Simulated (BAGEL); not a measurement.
# C2H3ClF2 (1-chloro-1,1-difluoroethane) at HF/6-31G(d) (density fitting with cc-pvqz-jkfit, spherical functions)

Aim: the vertical singlet–triplet gap of C2H3ClF2 (1-chloro-1,1-difluoroethane) at HF/6-31G* (density fitting with cc-pvqz-jkfit, spherical functions), from 2 runs. 

The results are computed with BAGEL 1.2.2.

1 further run of the same task is left out (it didn't finish).

**Experimental background.**

From NIST CCCBDB, for the gas: dipole moment 2.14 D.

The results are compared with them further down.

**1. Starting point**

C2H3ClF2: 8 atoms, total charge 0, spin state singlet. SMILES: `CC(F)(F)Cl`. Geometry: relaxed at PBE0-D4/def2-TZVP.

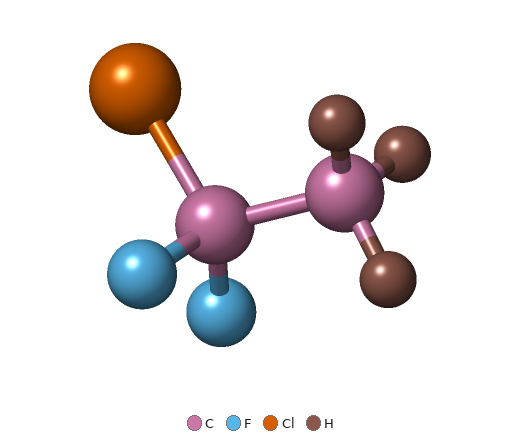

The structure, seen from a chosen angle (carbon pink, fluorine blue, chlorine orange, hydrogen brown).

**2. The energy at HF/6-31G(d) (density fitting with cc-pvqz-jkfit, spherical functions)**

The input, calc.json:

```json
{ "bagel": [

{
  "title": "molecule",
  "basis": "6-31gs.json",
  "df_basis": "cc-pvqz-jkfit",
  "angstrom": true,
  "geometry": [
    { "atom": "C", "xyz": [      -0.591960,      -0.305640,       0.477310 ] },
    { "atom": "C", "xyz": [       0.524930,       0.179790,      -0.395910 ] },
    { "atom": "F", "xyz": [       1.713900,       0.014330,       0.206290 ] },
    { "atom": "F", "xyz": [       0.571970,      -0.511300,      -1.546500 ] },
    { "atom": "Cl", "xyz": [       0.352900,       1.905700,      -0.801400 ] },
    { "atom": "H", "xyz": [      -0.600880,       0.257090,       1.409000 ] },
    { "atom": "H", "xyz": [      -0.428120,      -1.363800,       0.687730 ] },
    { "atom": "H", "xyz": [      -1.542750,      -0.176190,      -0.036530 ] }
  ]
},

{
  "title": "hf"
},

{
  "title": "print",
  "file": "orbitals.molden",
  "orbitals": true
}

]}
```

The basis set 6-31G* is read from a file made from the Basis Set Exchange's data (not shown).

Launch:

```console
$ BAGEL_NUM_THREADS=1 BAGEL calc.json > calc.out
```

Output:

```text
* using 1 threads per process

  ===============================================================
  ===============================================================

  *** Geometry ***

  { "atom" : "C", "xyz" : [     -1.118642,     -0.577576,      0.901985 ] },
  { "atom" : "C", "xyz" : [      0.991974,      0.339754,     -0.748161 ] },
  { "atom" : "F", "xyz" : [      3.238802,      0.027080,      0.389832 ] },
  { "atom" : "F", "xyz" : [      1.080867,     -0.966217,     -2.922461 ] },
  { "atom" : "Cl", "xyz" : [      0.666884,      3.601251,     -1.514427 ] },
  { "atom" : "H", "xyz" : [     -1.135499,      0.485830,      2.662624 ] },
  { "atom" : "H", "xyz" : [     -0.809030,     -2.577208,      1.299621 ] },
  { "atom" : "H", "xyz" : [     -2.915375,     -0.332951,     -0.069032 ] },

  Number of auxiliary basis functions:      725

  Since a DF basis is specified, we compute 2- and 3-index integrals:
    o Being stored without compression. Storage requirement is 0.037 GB

  Number of basis functions:       80
  Number of electrons      :       50

    * METHOD: MOLECULE                             0.59

  *** RHF ***

  === Nuclear Repulsion ===
   246.3847390504

      * DIIS with orbital gradients will be used.

  === RHF iteration (6-31gs.json) ===
      0       -735.62567015          0.02121061           0.13
      1       -735.76816776          0.01388328           0.13
      2       -735.83702146          0.00153403           0.13
      3       -735.83883350          0.00039996           0.13
      4       -735.83895473          0.00008853           0.13
      5       -735.83896542          0.00002266           0.13
      6       -735.83896612          0.00000680           0.14
      7       -735.83896618          0.00000248           0.14
      8       -735.83896619          0.00000075           0.14
      9       -735.83896619          0.00000026           0.14
     10       -735.83896619          0.00000009           0.14
     11       -735.83896619          0.00000004           0.14
     12       -735.83896619          0.00000001           0.14
     13       -735.83896619          0.00000000           0.14
    * SCF iteration converged.

    * Permanent dipole moment:
           (    0.684198,     0.315584,    -0.540389) a.u.

    * METHOD: HF                                   2.14

    * METHOD: PRINT                                0.02

  ===============================================================
```

Run time: 2.9 s. Hardware: 1 thread of Arm Neoverse V1, shared host; peak memory 0.15 GiB.

**3. The triplet at the same level**

The input, input.json:

```json
{ "bagel" : [

{
  "title" : "molecule",
  "basis" : "6-31gs.json",
  "df_basis" : "cc-pvqz-jkfit",
  "angstrom" : true,
  "geometry" : [
    { "atom" : "C", "xyz" : [      -0.591960,      -0.305640,       0.477310 ] },
    { "atom" : "C", "xyz" : [       0.524930,       0.179790,      -0.395910 ] },
    { "atom" : "F", "xyz" : [       1.713900,       0.014330,       0.206290 ] },
    { "atom" : "F", "xyz" : [       0.571970,      -0.511300,      -1.546500 ] },
    { "atom" : "Cl", "xyz" : [       0.352900,       1.905700,      -0.801400 ] },
    { "atom" : "H", "xyz" : [      -0.600880,       0.257090,       1.409000 ] },
    { "atom" : "H", "xyz" : [      -0.428120,      -1.363800,       0.687730 ] },
    { "atom" : "H", "xyz" : [      -1.542750,      -0.176190,      -0.036530 ] }
  ]
},

{
  "title" : "uhf",
  "nopen" : 2
},

{
  "title" : "print",
  "file" : "orbitals.molden",
  "orbitals" : true
}

]}
```

The basis set 6-31G* is read from a file made from the Basis Set Exchange's data (not shown).

Launch:

```console
$ BAGEL_NUM_THREADS=1 BAGEL input.json > input.out
```

Output:

```text
* using 1 threads per process

  ===============================================================
  ===============================================================

  *** Geometry ***

  { "atom" : "C", "xyz" : [     -1.118642,     -0.577576,      0.901985 ] },
  { "atom" : "C", "xyz" : [      0.991974,      0.339754,     -0.748161 ] },
  { "atom" : "F", "xyz" : [      3.238802,      0.027080,      0.389832 ] },
  { "atom" : "F", "xyz" : [      1.080867,     -0.966217,     -2.922461 ] },
  { "atom" : "Cl", "xyz" : [      0.666884,      3.601251,     -1.514427 ] },
  { "atom" : "H", "xyz" : [     -1.135499,      0.485830,      2.662624 ] },
  { "atom" : "H", "xyz" : [     -0.809030,     -2.577208,      1.299621 ] },
  { "atom" : "H", "xyz" : [     -2.915375,     -0.332951,     -0.069032 ] },

  Number of auxiliary basis functions:      725

  Since a DF basis is specified, we compute 2- and 3-index integrals:
    o Being stored without compression. Storage requirement is 0.037 GB

  Number of basis functions:       80
  Number of electrons      :       50

    * METHOD: MOLECULE                             0.61

  *** Open-shell HF ***

  === Nuclear Repulsion ===
   246.3847390504

      * DIIS with orbital gradients will be used.

  === UHF iteration (6-31gs.json) ===
      0       -735.33507150          0.03715346           0.28
      1       -735.49842903          0.02422148           0.27
      2       -735.54925586          0.01448916           0.27
      3       -735.57455260          0.00215575           0.27
      4       -735.57943075          0.00094885           0.28
      5       -735.58056131          0.00069459           0.28
      6       -735.58151050          0.00050554           0.27
      7       -735.58225496          0.00034726           0.27
      8       -735.58282542          0.00011994           0.28
      9       -735.58287456          0.00005003           0.27
     10       -735.58288170          0.00002382           0.27
     11       -735.58288348          0.00001005           0.28
     12       -735.58288377          0.00000397           0.28
     13       -735.58288386          0.00000163           0.28
     14       -735.58288388          0.00000105           0.28
     15       -735.58288388          0.00000071           0.27
     16       -735.58288389          0.00000049           0.27
     17       -735.58288389          0.00000035           0.27
     18       -735.58288389          0.00000024           0.27
     19       -735.58288389          0.00000013           0.27
     20       -735.58288389          0.00000005           0.27
     21       -735.58288389          0.00000002           0.27
     22       -735.58288389          0.00000001           0.27
     23       -735.58288389          0.00000001           0.27
    * SCF iteration converged.

    * S^2 (UHF) is 2.0134

    * Permanent dipole moment:
           (    0.645887,    -0.266613,    -0.340847) a.u.

    * METHOD: UHF                                  6.81

    * METHOD: PRINT                                0.02

  ===============================================================
```

Run time: 7.8 s. Hardware: 1 thread of Arm Neoverse V1, shared host; peak memory 0.15 GiB.

**4. Results**

Level: HF/6-31G* (density fitting with cc-pvqz-jkfit, spherical functions).

| quantity | value |
| --- | --- |
| singlet: total energy | -735.83897 Eh |
| singlet: dipole moment | 2.36 D |
| singlet: HOMO energy | -12.78 eV |
| singlet: LUMO energy | 5.03 eV |
| singlet: HOMO–LUMO gap | 17.80 eV |
| triplet: total energy | -735.58288 Eh |
| triplet: dipole moment | 1.98 D |
| triplet: ⟨S²⟩ | 2.013 |
| vertical energy of the triplet above the singlet | 6.968 eV |

In words: At this shape the triplet lies 6.97 eV (161 kcal/mol) above the singlet. At HF/6-31G*: Experiment gives 2.14 D for the dipole moment (NIST CCCBDB), so the computed value is 0.22 D (10 %) too high.
